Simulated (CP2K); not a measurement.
Input

```
&GLOBAL
  PROJECT znag_scf
  RUN_TYPE ENERGY_FORCE
  PRINT_LEVEL LOW
&END GLOBAL
&FORCE_EVAL
  METHOD QS
  STRESS_TENSOR ANALYTICAL
  &DFT
    BASIS_SET_FILE_NAME BASIS_MOLOPT_UZH
    POTENTIAL_FILE_NAME POTENTIAL_UZH
    &MGRID
      CUTOFF 450
      REL_CUTOFF 60
      NGRIDS 4
    &END MGRID
    &QS
      METHOD GPW
      EPS_DEFAULT 1.0E-10
    &END QS
    &KPOINTS
      SCHEME MONKHORST-PACK 8 8 8
      GAMMA_CENTERED T
      SYMMETRY T
      SYMMETRY_BACKEND SPGLIB
    &END KPOINTS
    &SCF
      SCF_GUESS ATOMIC
      EPS_SCF 1.0E-6
      MAX_SCF 100
      ADDED_MOS 13
      CHOLESKY OFF
      EPS_EIGVAL 1.0E-7
      &DIAGONALIZATION ON
        ALGORITHM STANDARD
      &END DIAGONALIZATION
      &MIXING ON
        METHOD BROYDEN_MIXING
        ALPHA 0.4
        BETA 1.5
        NBUFFER 8
      &END MIXING
      &SMEAR ON
        METHOD FERMI_DIRAC
        ELECTRONIC_TEMPERATURE [K] 580.226
      &END SMEAR
    &END SCF
    &XC
      &XC_FUNCTIONAL
        &GGA_X_PBE_SOL
        &END GGA_X_PBE_SOL
        &GGA_C_PBE_SOL
        &END GGA_C_PBE_SOL
      &END XC_FUNCTIONAL
    &END XC
    &PRINT
      &KPOINTS ON
      &END KPOINTS
      &MULLIKEN ON
      &END MULLIKEN
      &MO ON
        ENERGIES T
        OCCUPATION_NUMBERS T
        &EACH
          QS_SCF 0
        &END EACH
        ADD_LAST NUMERIC
      &END MO
      &LOWDIN ON
      &END LOWDIN
      &HIRSHFELD ON
        SHAPE_FUNCTION DENSITY
      &END HIRSHFELD
      &E_DENSITY_CUBE ON
        STRIDE 1
      &END E_DENSITY_CUBE
      &V_HARTREE_CUBE ON
        STRIDE 1
      &END V_HARTREE_CUBE
      &ELF_CUBE ON
        STRIDE 1
      &END ELF_CUBE
    &END PRINT
  &END DFT
  &SUBSYS
    &CELL
      ABC 3.1560000000 3.1560000000 3.1560000000
      ALPHA_BETA_GAMMA 90.0000000000 90.0000000000 90.0000000000
      PERIODIC XYZ
    &END CELL
    &COORD
      SCALED
      Ag  -0.0091360000 0.0015670000 0.0154050000
      Zn  0.5102620000 0.5062040000 0.4961390000
    &END COORD
    &KIND Ag
      BASIS_SET TZVP-MOLOPT-PBE-GTH-q11
      POTENTIAL GTH-PBE-q11
    &END KIND
    &KIND Zn
      BASIS_SET TZVP-MOLOPT-PBE-GTH-q12
      POTENTIAL GTH-PBE-q12
    &END KIND
    &PRINT
      &ATOMIC_COORDINATES ON
      &END ATOMIC_COORDINATES
      &CELL ON
      &END CELL
    &END PRINT
  &END SUBSYS
  &PRINT
    &FORCES ON
    &END FORCES
    &STRESS_TENSOR ON
    &END STRESS_TENSOR
  &END PRINT
&END FORCE_EVAL
```

Run with:

```sh
OMP_NUM_THREADS=1 cp2k.psmp -i znag_scf.inp -o znag_scf.out
```

Below, planes, directions and counts refer to the conventional cell (a = 4.46 Å, b = 4.46 Å, c = 3.16 Å, α = 90.00°, β = 90.00°, γ = 90.00°).

Space group Cm; changed on purpose from its base cell (atoms moved at random by about 0.05 A); not relaxed (largest force 0.4 eV/Å); computed pressure about −3 GPa in this cell.

Level of theory: Kohn-Sham DFT of a periodic cell, PBEsol, GTH-PBE with UZH-TZVP basis (CP2K 2026.2).

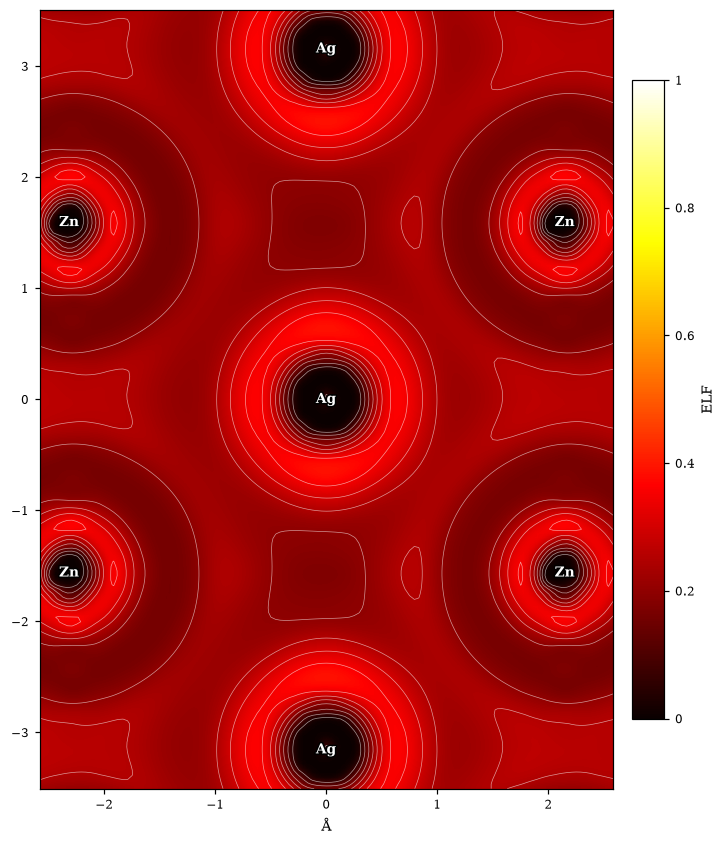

ZnAg. Electron localisation function on the (010) plane of the conventional cell.

Core electrons are replaced by pseudopotentials, and the valence fields are smoothed inside the atomic spheres.

**Read the bonding off the picture.**

Atoms in the plane: Ag and Zn. Zn–Ag (2.65 Å): the ELF is about 0.25 at the midpoint: no shared electron pair shows on this line. Zn–Ag (2.80 Å): the ELF is about 0.20 at the midpoint: no shared electron pair shows on this line.

Run time: the PBEsol single point behind this (2 atoms in its input) took 2.6 min of wall time on one thread of Arm Neoverse V2. The host was shared with other jobs, which can slow a run.
